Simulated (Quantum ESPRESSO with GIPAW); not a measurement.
# YHO₂: what parts the ¹⁷O shieldings of O(1) and O(2)

YHO₂, monoclinic, space group P2₁/m (No. 11). The magnetic shielding tensors come from a GIPAW calculation (PBEsol, Quantum ESPRESSO), after the atoms had been relaxed in the given cell. The method adds up four parts: the currents of the core electrons, of the valence electrons as smooth waves, and two corrections for what these waves miss close to the nucleus, one diamagnetic and one paramagnetic.

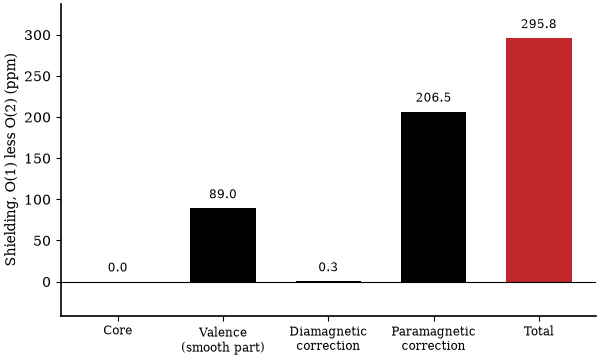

| site | neighbours | core | valence | diamagnetic corr. | paramagnetic corr. | shielding (ppm) |
| --- | --- | --- | --- | --- | --- | --- |
| O(2) | four Y at 2.26 to 2.31 Å | 270.5 | −57.4 | 17.5 | −407.3 | −176.7 |
| O(1) | the oxygen of a hydroxyl group | 270.5 | 31.7 | 17.8 | −200.8 | 119.2 |

O(1) is shielded by 295.8 ppm more than O(2). Most of this, 206.5 ppm, comes from the paramagnetic correction. The core part is that of the free atom and so the same on both. Paramagnetic currents need empty states that the field can mix in, so they answer to bonding far more than diamagnetic ones do. The run says nothing on whether this crystal structure is the stable one.

Wall times in the study that this comes from, which may hold more runs than are used here (PBEsol, YHO2, 8 atoms, k-mesh 5×5×3, cutoff 55 Ry), all on 4 MPI ranks of Arm Neoverse V2, shared host:

| program | run | wall time |
| --- | --- | --- |
| Quantum ESPRESSO | SCF | 57 s |
| Quantum ESPRESSO's gipaw.x | NMR shieldings | 5.8 min |

Each time is that of one step. Some steps read the files of earlier runs, which need not all be listed here.

[This study's Quantum ESPRESSO runs used a patched development version (8.0dev).]
